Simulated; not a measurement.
# N on a Al(110) slab cut from the Fm-3m phase: a line through a two-coordinate scan, part 4 of 4

One line of a two-coordinate grid on N on a Al(110) slab cut from the Fm-3m phase (4 atoms of substrate and one adsorbate in a 1 × 1 cell): height of N5 above the plane of Al4 is varied, at position of N5 along the diagonal of the surface cell, from above Al4 = 1.86 Å.

DFT PBE, scalar-relativistic, plane waves, PAW. Earlier steps stand in the parts before.

**9. The run at (1.86 Å, 2.97 Å)**

Input file input.yaml:

```yaml
crystal:
  lattice:
    - [2.8567582918, 0.0, 0.0]
    - [0.0, 4.0400663207, 0.0]
    - [0.0, 0.0, 21.2432786975]
  atoms:
    - { symbol: Al, position: [0.5, 0.5, 0.1882948511] }
    - { symbol: Al, position: [0.0, 0.0, 0.2555339608] }
    - { symbol: Al, position: [0.5, 0.5, 0.3248649542] }
    - { symbol: Al, position: [0.0, 0.0, 0.3880417338] }
    - { symbol: "N", position: [0.375, 0.375, 0.5278506608], spin: 3.0 }
basis:
  ecutwfc: 420
kpoints:
  mp_grid: { grid: [9, 7, 1] }
hamiltonian:
  xc: pbe
  pseudopotentials: { kind: paw, paw: { folder: soft_1 } }
scf:
  occupations: { method: gaussian, width: 0.1 }
output:
  forces: true
  eigenvalues: true
  populations: true
magnetization:
  spin_polarized: true
efield:
  axis: 3
  dipole_correction: true
  ramp_width: 0.04
```

Started as:

```console
dft run input.yaml --threads 1 --pin off --max-ram 3072MiB --backend cpu --events-out ev --progress --plain --runs-dir out
```

The log of the run:

```text
Warning: RAYON_NUM_THREADS=1 ignored (pool sized by the plan → 1); use --threads N
Engine: dft, aarch64-unknown-linux-gnu
Pseudopotentials: kind: paw
Pseudopotential: Al, paw, valence charge 3, recommended cutoff 420 eV (normal), <dir>
Pseudopotential: N, paw, valence charge 5, recommended cutoff 420 eV (normal), <dir>
Functional definition: PBE
  parameter kappa = 0.804
  parameter beta = 0.06672455060314922
  exchange = pbe_x(kappa = kappa, mu = beta*pi^2/3)
  correlation = pbe_c(beta = beta)
Crystal: 5 atoms, lattice volume = 245.179 Å³
Basis set: ecut = 420 eV, 4811 PW (Γ), exchange–correlation on 40×60×288 points (8 copies of the dense FFT grid, shifted against one another)
Bands: 15, of which v1, the nominal top of the filled ones, is band 9 counted from 1 (8 counted from 0)
Symmetry: 1 space group operations
k-points: 32 of 63 (time reversal used)
Non-local potential: Al, projectors of the file, l = 0: 2, l = 1: 2, l = 2: 1
Non-local potential: N, projectors of the file, l = 0: 2, l = 1: 2, l = 2: 1
PAW form: soft (Blöchl's): semilocal exchange-correlation on the pseudo side does not see the compensation charge
PAW one-centre angular grid: Al, 110 points (default); XC on 64 Gauss nodes
PAW one-centre angular grid: N, 110 points (default); XC on 64 Gauss nodes
Starting moments: Σ|m| = 3 μB on 1 of 5 sites
Initial wavefunctions: pseudopotential atomic-orbital guess
Functional: x = pbe(κ = 0.804, μ = 0.2195149727645171), c = pbe(β = 0.06672455060314922)
SCF iter   1: F=—  HF=-2528.155393 eV  |F-HF|=—  |Δ(HF+E_count)|=         —  Δρ=8.91e-3 (↑8.91e-3 ↓8.41e-3)  dr2=3.75e0  dr2_m=1.24e-2  M=2.924 μB ∫|m|=2.965 μB  β_m=0.30  ethr=3.10e-3  p=0.000 e·Å  D=1.43e-7 V/Å  ΔV_dip=-0.00 eV  dr2_dipole=3.84e-2  V_vac-E_F(+/−)=6.29/6.29 eV  ⟨swp⟩=8.9  Hψ=7498  notcnv=0
efield: sawtooth ramp at fractional position 0.8381 (placed from the atoms, in the widest stretch of the axis that holds none; the zero of the levels goes with the place), width 0.0400; the density the first Hamiltonian is built on has a dipole p = 0.000 e·Å; the dipole correction subtracts the counter field D = 1.43e-7 V/Å, which shifts the + side's vacuum level by -0.00 eV against the − side's; the planar-averaged density in the ramp window peaks in size at 9.2e-7 e/Å³
preconditioner: auto → LDOS  [metal: Δε(μ)=0.019 eV  Ē_g=6.535 eV  σ=0.100 eV  W_gap=0.11  n_scr=20 (ndim 8)  ℏωp=9.5 eV  f_vac=0.474  D(μ)=2.32/eV (n_scr^D=8)]
spin=Collinear: LDOS preconditioning applied to the charge; magnetization (m = ρ↑ − ρ↓) channel mixes plain (no charge-response kernel on spin).
SCF iter   2: F=—  HF=-2527.756356 eV  |F-HF|=—  |Δ(HF+E_count)|=   3.99e-1  Δρ=5.75e-3 (↑5.75e-3 ↓5.66e-3)  dr2=1.50e0  dr2_m=6.02e-3  M=2.952 μB ∫|m|=2.979 μB  β_m=0.30  ethr=3.10e-3  p=-0.024 e·Å  D=-1.76e-2 V/Å  ΔV_dip=0.37 eV  dr2_dipole=1.59e-2  V_vac-E_F(+/−)=5.89/5.52 eV  ⟨swp⟩=2.0  Hψ=1765  notcnv=0  defer=74  κ⁻¹=1.0e0(r=1)
SCF iter   3: F=—  HF=-2527.484173 eV  |F-HF|=—  |Δ(HF+E_count)|=   2.72e-1  Δρ=3.13e-3 (↑3.13e-3 ↓2.76e-3)  dr2=5.12e-2  dr2_m=8.94e-3  M=2.938 μB ∫|m|=2.961 μB  β_m=0.30  ethr=3.10e-3  p=-0.071 e·Å  D=-5.24e-2 V/Å  ΔV_dip=1.11 eV  dr2_dipole=5.53e-3  V_vac-E_F(+/−)=5.42/4.31 eV  ⟨swp⟩=2.7  Hψ=1706  notcnv=0  defer=76  κ⁻¹=4.5e-3(r=2)
SCF iter   4: F=—  HF=-2527.498511 eV  |F-HF|=—  |Δ(HF+E_count)|=   1.43e-2  Δρ=2.22e-3 (↑2.11e-3 ↓2.22e-3)  dr2=3.88e-2  dr2_m=4.95e-3  M=2.931 μB ∫|m|=2.956 μB  β_m=0.30  ethr=3.01e-4  p=-0.075 e·Å  D=-5.54e-2 V/Å  ΔV_dip=1.18 eV  dr2_dipole=9.68e-3  V_vac-E_F(+/−)=5.50/4.32 eV  ⟨swp⟩=1.2  Hψ=1459  notcnv=0  defer=80  κ⁻¹=1.2e-3(r=3)
SCF iter   5: F=—  HF=-2527.507380 eV  |F-HF|=—  |Δ(HF+E_count)|=   8.87e-3  Δρ=1.53e-3 (↑1.40e-3 ↓1.53e-3)  dr2=2.21e-2  dr2_m=2.21e-3  M=2.933 μB ∫|m|=2.961 μB  β_m=0.30  ethr=2.28e-4  p=-0.079 e·Å  D=-5.84e-2 V/Å  ΔV_dip=1.24 eV  dr2_dipole=7.53e-3  V_vac-E_F(+/−)=5.56/4.32 eV  ⟨swp⟩=1.0  Hψ=865  notcnv=0  defer=80  κ⁻¹=4.4e-4(r=4)
SCF iter   6: F=—  HF=-2527.512965 eV  |F-HF|=—  |Δ(HF+E_count)|=   5.58e-3  Δρ=7.36e-4 (↑7.36e-4 ↓5.07e-4)  dr2=5.13e-3  dr2_m=4.79e-4  M=2.955 μB ∫|m|=2.986 μB  β_m=1.00  ethr=1.30e-4  p=-0.092 e·Å  D=-6.83e-2 V/Å  ΔV_dip=1.45 eV  dr2_dipole=1.53e-3  V_vac-E_F(+/−)=5.65/4.20 eV  ⟨swp⟩=2.8  Hψ=1444  notcnv=0  defer=80  κ⁻¹=4.8e-5(r=5)
SCF iter   7: F=—  HF=-2527.514603 eV  |F-HF|=—  |Δ(HF+E_count)|=   1.64e-3  Δρ=2.59e-4 (↑2.27e-4 ↓2.59e-4)  dr2=8.70e-4  dr2_m=6.19e-5  M=2.948 μB ∫|m|=2.984 μB  β_m=0.30  ethr=3.02e-5  p=-0.091 e·Å  D=-6.72e-2 V/Å  ΔV_dip=1.43 eV  dr2_dipole=3.88e-4  V_vac-E_F(+/−)=5.66/4.24 eV  ⟨swp⟩=1.7  Hψ=1266  notcnv=0  defer=80  κ⁻¹=4.7e-5(r=6)
SCF iter   8: F=—  HF=-2527.515041 eV  |F-HF|=—  |Δ(HF+E_count)|=   4.38e-4  Δρ=2.38e-4 (↑1.22e-4 ↓2.38e-4)  dr2=1.18e-3  dr2_m=4.59e-5  M=2.946 μB ∫|m|=2.983 μB  β_m=1.20  ethr=5.11e-6  p=-0.093 e·Å  D=-6.89e-2 V/Å  ΔV_dip=1.46 eV  dr2_dipole=5.86e-4  V_vac-E_F(+/−)=5.68/4.22 eV  ⟨swp⟩=2.6  Hψ=1415  notcnv=0  defer=80
Mixer restart at iter 8: flushing history
spin-set hold released at iteration 8 (site moments contracting): the magnetisation degrees of freedom join the quasi-Newton model from the next iteration; the mixer history was flushed
SCF iter   9: F=—  HF=-2527.515278 eV  |F-HF|=—  |Δ(HF+E_count)|=   2.37e-4  Δρ=1.93e-4 (↑1.24e-4 ↓1.93e-4)  dr2=1.94e-3  dr2_m=3.53e-6  M=2.944 μB ∫|m|=2.984 μB  β_m=0.61  ethr=5.11e-6  p=-0.094 e·Å  D=-6.93e-2 V/Å  ΔV_dip=1.47 eV  dr2_dipole=8.87e-4  V_vac-E_F(+/−)=5.69/4.22 eV  ⟨swp⟩=1.0  Hψ=864  notcnv=0  defer=80
density mixer auto → msr1: a metal under ldos (density of states about μ 0.81 of a free-electron gas's, 20 screened modes)
SCF iter  10: F=—  HF=-2527.515219 eV  |F-HF|=—  |Δ(HF+E_count)|=   5.91e-5  Δρ=1.00e-4 (↑1.00e-4 ↓8.40e-5)  dr2=4.51e-4  dr2_m=1.14e-6  M=2.947 μB ∫|m|=2.986 μB  β_m=0.80  ethr=5.11e-6  p=-0.095 e·Å  D=-7.01e-2 V/Å  ΔV_dip=1.49 eV  dr2_dipole=1.78e-4  V_vac-E_F(+/−)=5.70/4.21 eV  ⟨swp⟩=1.0  Hψ=863  notcnv=0  defer=80
SCF iter  11: F=—  HF=-2527.515251 eV  |F-HF|=—  |Δ(HF+E_count)|=   3.15e-5  Δρ=2.99e-5 (↑2.66e-5 ↓2.99e-5)  dr2=4.45e-5  dr2_m=9.08e-7  M=2.950 μB ∫|m|=2.990 μB  β_m=0.74  ethr=2.65e-6  p=-0.096 e·Å  D=-7.06e-2 V/Å  ΔV_dip=1.50 eV  dr2_dipole=1.75e-5  V_vac-E_F(+/−)=5.71/4.21 eV  ⟨swp⟩=1.0  Hψ=867  notcnv=0  defer=80
SCF iter  12: F=—  HF=-2527.515278 eV  |F-HF|=—  |Δ(HF+E_count)|=   2.75e-5  Δρ=1.54e-5 (↑1.54e-5 ↓1.54e-5)  dr2=3.70e-6  dr2_m=4.56e-7  M=2.950 μB ∫|m|=2.990 μB  β_m=0.85  ethr=2.62e-7  p=-0.096 e·Å  D=-7.07e-2 V/Å  ΔV_dip=1.50 eV  dr2_dipole=1.65e-6  V_vac-E_F(+/−)=5.71/4.21 eV  ⟨swp⟩=2.0  Hψ=1252  notcnv=0  defer=93
SCF iter  13: F=—  HF=-2527.515283 eV  |F-HF|=—  |Δ(HF+E_count)|=   4.81e-6  Δρ=7.68e-6 (↑6.35e-6 ↓7.68e-6)  dr2=1.23e-6  dr2_m=7.77e-8  M=2.950 μB ∫|m|=2.991 μB  β_m=0.76  ethr=2.18e-8  p=-0.096 e·Å  D=-7.06e-2 V/Å  ΔV_dip=1.50 eV  dr2_dipole=1.09e-7  V_vac-E_F(+/−)=5.71/4.21 eV  ⟨swp⟩=2.3  Hψ=1343  notcnv=0  defer=94
SCF iter  14: F=—  HF=-2527.515283 eV  |F-HF|=—  |Δ(HF+E_count)|=   4.18e-7  Δρ=4.25e-6 (↑2.43e-6 ↓4.25e-6)  dr2=3.08e-7  dr2_m=1.77e-8  M=2.950 μB ∫|m|=2.991 μB  β_m=0.79  ethr=7.24e-9  p=-0.096 e·Å  D=-7.07e-2 V/Å  ΔV_dip=1.50 eV  dr2_dipole=1.83e-7  V_vac-E_F(+/−)=5.71/4.21 eV  ⟨swp⟩=2.2  Hψ=1159  notcnv=0  defer=94
SCF iter  15: F=—  HF=-2527.515283 eV  |F-HF|=—  |Δ(HF+E_count)|=   6.92e-8  Δρ=3.08e-6 (↑8.09e-7 ↓3.08e-6)  dr2=1.84e-7  dr2_m=6.16e-9  M=2.950 μB ∫|m|=2.991 μB  β_m=0.79  ethr=5.88e-10  p=-0.096 e·Å  D=-7.06e-2 V/Å  ΔV_dip=1.50 eV  dr2_dipole=4.63e-8  V_vac-E_F(+/−)=5.71/4.21 eV  ⟨swp⟩=13.8  Hψ=5319  notcnv=0
SCF iter  16: F=-2527.515283 eV  HF=-2527.515283 eV  |F-HF|=9.11e-8  |Δ(HF+E_count)|=   2.73e-8  Δρ=2.04e-6 (↑4.48e-7 ↓2.04e-6)  dr2=7.75e-8  dr2_m=2.61e-9  M=2.950 μB ∫|m|=2.991 μB  ethr=5.88e-10  p=-0.096 e·Å  D=-7.06e-2 V/Å  ΔV_dip=1.50 eV  dr2_dipole=4.33e-8  V_vac-E_F(+/−)=5.71/4.21 eV  ⟨swp⟩=3.4  Hψ=3222  notcnv=0
SCF 1 converged in 16 iterations: F = -2527.515283 eV  dr2 = 7.75e-8
SCF converged after 16 iterations
Magnetization: 2.9500 μB (9.9750 up, 7.0250 down)
Absolute magnetization: 2.9913 μB (∫|ρ↑−ρ↓|, with the PAW one-centre terms)
Spin contamination: 0.0234 ħ² per cell (⟨S²⟩ above its minimum at these occupations)
Per-site moments (μB) at R_I (Å): [(0.01875385207175497, 1.1784127953675), (0.014370652461552936, 1.161146064962427), (0.009822859313047189, 1.161023358603287), (0.006353023335337344, 1.161023358603287), (2.6008592506825736, 1.1784127953675)]
Free energy (F): -2527.515283 eV
Harris-Foulkes:  -2527.515283 eV  (|F-HF|=9.11e-8)
Internal energy: -2527.509453 eV  (E = F + TS)
E sigma→0 (E₀):  -2527.512368 eV
Entropy (-TS):   -0.005831 eV (-1.166 meV/atom)
Fermi energy:    -1.030670 eV
Dipole field:    D = -0.070386 V/Å  (p = -0.095369 e·Å, saw-weighted, corrected)
Work function:   Φ+ = 5.7048 eV   Φ− = 4.2096 eV
Levels:          The Fermi level and band energies are counted from a zero that moves with the ramp; work functions are not
--- Per-component energies (eV) ---
  E_band       = -95.800645
  E_kinetic    = 199.945363
  E_local      = -2757.073114  (includes V_loc(G=0)·N_el)
  E_nonlocal   = 79.339395
  E_hartree    = 1298.316567
  E_xc         = -202.161965
  E_vxc        = -180.947096  (∫ρ·V_xc dr)
  E_paw        = -2004.768579  (= ΣΔE_a)
  E_vpaw       = -33.740406  (= ΣTr[D̂ρ^β])
  E_aug_tail   = 0.000727  (compensation charges beyond the density's cutoff)
  E_efield     = 0.003356  (sawtooth field / dipole correction)
  E_vefield    = 0.039941  (∫n·V_field dr)
  E_ewald      = 858.888798
  E_smearing   = -0.005831  (= −TS)
  E_closure    = 0.000000  (closes the sum)
  Σ components = -2527.515283   (vs F -2527.515283, Δ=0.00e0)
--- Forces (eV/Å), atoms counted from 1 ---
  atom   1  Al    -0.00077066    -0.00269236     0.17283767
  atom   2  Al    -0.00008651     0.00022105    -0.12576069
  atom   3  Al     0.00136056     0.00319292    -0.07315167
  atom   4  Al     0.01058603     0.04219583     0.21630672
  atom   5  N     -0.01109041    -0.04290775    -0.19024697
  max |Σ_I F_I| component: 1.49e-5 eV/Å
--- Band table (eV; the first three rows and the last of 64) ---
  k-point 0 ↑: bands = ["-15.4898", "-11.1823", "-8.7628", "-5.4918", "-3.9601", "-3.6812", "-3.0408", "-2.2755", "-2.1233", "-1.4664", "-0.7493", "0.5475", "1.5701", "2.7559", "3.1430"]
  k-point 1 ↑: bands = ["-15.4809", "-10.9994", "-8.5892", "-5.3596", "-4.7244", "-3.9337", "-3.7775", "-2.2729", "-2.2596", "-1.9235", "0.4011", "1.1293", "1.5334", "2.8253", "3.3632"]
  k-point 2 ↑: bands = ["-15.4608", "-10.4527", "-8.0906", "-6.6006", "-5.1350", "-4.1094", "-3.9699", "-3.6171", "-2.2673", "-1.9179", "0.1370", "1.4615", "3.2149", "3.3026", "4.0658"]
  k-point 31 ↓: bands = ["-10.4682", "-7.4618", "-5.5809", "-5.0231", "-3.2194", "-1.8119", "-1.3137", "-0.9869", "0.0591", "0.4601", "0.5550", "0.8942", "1.2375", "1.6956", "2.9432"]
--- Löwdin populations: 5 sites ---
  site symbol       q [e]    m [muB]
     0     Al      2.9356     0.0477
     1     Al      2.9711     0.0256
     2     Al      2.9648     0.0150
     3     Al      2.8760    -0.0219
     4      N      5.0585     2.8790
  spilling = 0.011415 (of n_electrons = 17.000000)
```

Run time: 31 s. Hardware: 1 thread of Arm Neoverse V2, shared host; peak memory 0.5 GiB.

This gives work function 5.70 eV (top face), 4.21 eV (bottom face); dipole along +c -0.095 e·Å per cell.

**10. Point (1.86 Å, 3.67 Å)**

input.yaml: that of step 9 with these lines changed.

```diff
@@ -10,3 +10,3 @@
     - { symbol: Al, position: [0.0, 0.0, 0.3880417338] }
-    - { symbol: "N", position: [0.375, 0.375, 0.5278506608], spin: 3.0 }
+    - { symbol: "N", position: [0.375, 0.375, 0.5608022597], spin: 3.0 }
 basis:
```

Started as:

```console
dft run input.yaml --threads 1 --pin off --max-ram 3072MiB --backend cpu --events-out ev --progress --plain --runs-dir out
```

The log of the run:

```text
[... 55 lines left out ...]
SCF 1 converged in 25 iterations: F = -2527.433386 eV  dr2 = 7.97e-9
SCF converged after 25 iterations
an eigenvalue changed by more than its tolerance at an iteration that met the thresholds in force, so the SCF went on 1 time: the last check found none over its tolerance
Magnetization: 2.9611 μB (9.9805 up, 7.0195 down)
Absolute magnetization: 2.9762 μB (∫|ρ↑−ρ↓|, with the PAW one-centre terms)
Spin contamination: 0.0137 ħ² per cell (⟨S²⟩ above its minimum at these occupations)
Per-site moments (μB) at R_I (Å): [(0.005719841807971679, 1.1784127953675), (0.004305901546718309, 1.161146064962427), (0.002334609437367457, 1.161023358603287), (0.002875193981898865, 1.161023358603287), (2.657530071946186, 1.1784127953675)]
Free energy (F): -2527.433386 eV
Harris-Foulkes:  -2527.433386 eV  (|F-HF|=5.89e-9)
Internal energy: -2527.427826 eV  (E = F + TS)
E sigma→0 (E₀):  -2527.430606 eV
Entropy (-TS):   -0.005561 eV (-1.112 meV/atom)
Fermi energy:    -0.954859 eV
Dipole field:    D = -0.064128 V/Å  (p = -0.086890 e·Å, saw-weighted, corrected)
Work function:   Φ+ = 5.5482 eV   Φ− = 4.1858 eV
Levels:          The Fermi level and band energies are counted from a zero that moves with the ramp; work functions are not
--- Per-component energies (eV) ---
  E_band       = -95.321310
  E_kinetic    = 200.004829
  E_local      = -2436.589432  (includes V_loc(G=0)·N_el)
  E_nonlocal   = 79.488018
  E_hartree    = 1138.314519
  E_xc         = -202.137184
  E_vxc        = -180.893863  (∫ρ·V_xc dr)
  E_paw        = -2004.841980  (= ΣΔE_a)
  E_vpaw       = -33.837707  (= ΣTr[D̂ρ^β])
  E_aug_tail   = 0.000727  (compensation charges beyond the density's cutoff)
  E_efield     = 0.002786  (sawtooth field / dipole correction)
  E_vefield    = -0.121268  (∫n·V_field dr)
  E_ewald      = 698.329893
  E_smearing   = -0.005561  (= −TS)
  E_closure    = -0.000000  (closes the sum)
  Σ components = -2527.433386   (vs F -2527.433386, Δ=0.00e0)
--- Forces (eV/Å), atoms counted from 1 ---
  atom   1  Al    -0.00014932    -0.00032542     0.17461200
  atom   2  Al    -0.00005496     0.00002952    -0.11871050
  atom   3  Al     0.00011894     0.00017195    -0.07670488
  atom   4  Al     0.00143688     0.00833177     0.08675530
  atom   5  N     -0.00135170    -0.00820188    -0.06596703
  max |Σ_I F_I| component: 1.51e-5 eV/Å
--- Band table (eV; the first three rows and the last of 64) ---
  k-point 0 ↑: bands = ["-15.5499", "-11.1186", "-8.7026", "-5.3935", "-4.0095", "-3.7133", "-2.9791", "-2.3527", "-2.2216", "-1.4299", "-0.6939", "0.5388", "1.5249", "2.8024", "3.1445"]
  k-point 1 ↑: bands = ["-15.5417", "-10.9356", "-8.5286", "-5.2556", "-4.6574", "-3.9900", "-3.8032", "-2.3504", "-2.2137", "-2.0365", "0.4647", "1.0731", "1.5001", "2.8856", "3.3827"]
  k-point 2 ↑: bands = ["-15.5231", "-10.3886", "-8.0284", "-6.5357", "-5.0279", "-4.0104", "-3.9888", "-3.7237", "-2.3452", "-1.9842", "0.1137", "1.3722", "3.2009", "3.3445", "4.0129"]
  k-point 31 ↓: bands = ["-10.4114", "-7.4154", "-5.5331", "-4.9781", "-3.1711", "-1.7081", "-1.2652", "-0.9154", "0.0600", "0.5100", "0.6809", "0.9658", "1.2545", "1.5586", "2.9804"]
--- Löwdin populations: 5 sites ---
  site symbol       q [e]    m [muB]
     0     Al      2.9365     0.0153
     1     Al      2.9702     0.0075
     2     Al      2.9668     0.0034
     3     Al      2.8950    -0.0093
     4      N      5.0371     2.9421
  spilling = 0.011440 (of n_electrons = 17.000000)
```

Wall time 38 s (1 thread of Arm Neoverse V2, shared host); peak memory 0.5 GiB.

This gives work function 5.55 eV (top face), 4.19 eV (bottom face); dipole along +c -0.087 e·Å per cell.

**11. What came out**

What follows sums up all 4 parts.

```
height of N5 above the plane of Al4 (Å)  step  energy (eV)  slope (eV per Å)  magnetic moment (μB per cell)  work function of the top face (eV)  dipole moment (e·Å)
                                   0.05     3         0.98             −10.5                           0.00                                3.86               −0.003
                                   0.56     4         0.00               2.3                           0.11                                5.45               −0.101
                                   1.06     5         1.60               3.5                           0.00                                6.63               −0.164
                                   1.57     6         3.20               2.4                           1.58                                6.57               −0.165
                                   2.07     7         3.99               1.0                           2.48                                6.32               −0.136
                                   2.47     8         4.27               0.5                           2.78                                6.02               −0.117
                                   2.97     9         4.42               0.2                           2.95                                5.70               −0.095
                                   3.67    10         4.51               0.1                           2.96                                5.55               −0.087
```

Energies count from the lowest point of the line. Slopes come from the forces (and the stress, where the cell changes), not from differences of energies.

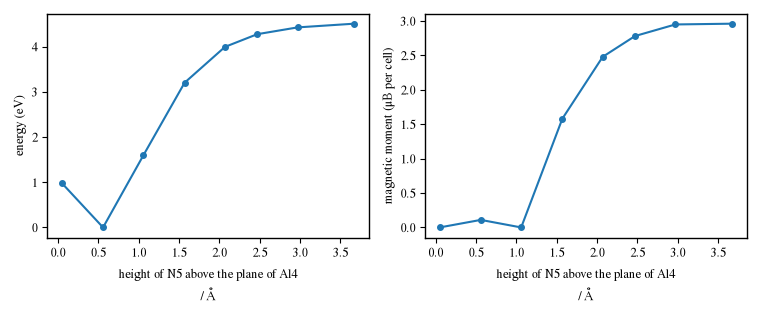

Energy and magnetic moment along the line.

What this shows: The lowest point of the line is at 0.56 Å. The highest point computed, at 3.67 Å, lies 4.51 eV above the lowest. This is one cut through a surface in two coordinates; it holds the lowest point sampled, which need not be a minimum. Between some neighbouring points the energy changes steeply, from close contacts of the rigid frames or a change of state; the map doesn't tell which. The host is rigid and the atom is kept to this plane, so wells and barriers of the map are not those of diffusion.
